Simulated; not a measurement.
# TiO₂: from ε₂ to the dielectric constant ε∞

Rutile (TiO₂), tetragonal, space group P4₂/mnm (No. 136), with a = 4.592 Å and c = 2.957 Å. The response was computed with LDA, for independent particles, on a mesh of 6 × 6 × 10 k-points with the bands interpolated in between, with Gaussian lines of 0.17 eV full width. The field points along the optic axis.

By the Kramers–Kronig relation, ε₂ at all energies fixes ε₁ at zero, which with the ions held still is ε∞.

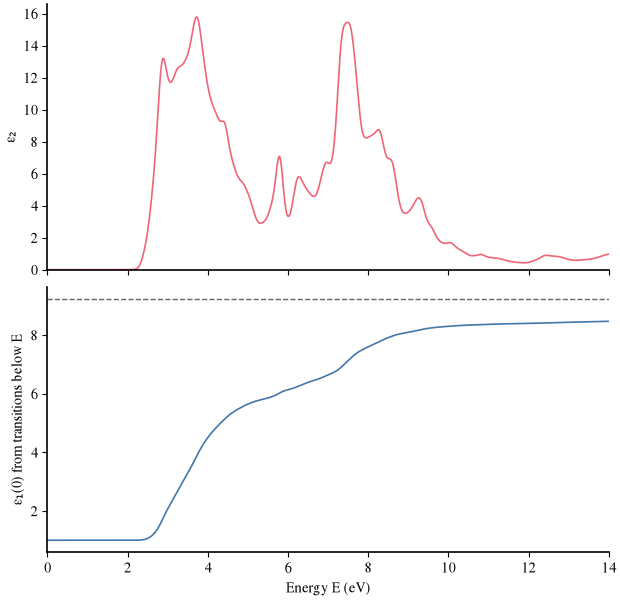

The lower curve adds up the transitions by ε₁(0) = 1 + (2/π) ∫ ε₂(E)/E dE, from zero to the energy on the axis. The dashed line marks where the run's own curve of ε₁ starts, 9.24. Half of what exceeds 1 is reached at 4.4 eV; transitions above 8 eV add 1.64. The integral ends at 8.47; the missing 0.77 belongs to transitions beyond the plot. Weighted with E instead of 1/E, the same integral counts electrons: up to 14 eV it comes to 5.2 electrons for each TiO₂.

Without local fields ε∞ as a rule comes out larger than with them. Excitons are missing, so measured absorption is stronger near its onset. Since LDA tends to underestimate gaps, a measured ε∞ is probably lower.

Run time: 15 s on 4 threads of Intel Xeon Platinum 8488C (Sapphire Rapids), shared host (SCF, optical response and bands, LDA, TiO2, 6 atoms, k-mesh 5×5×8, cutoff 420 eV, dense mesh 6×6×10).
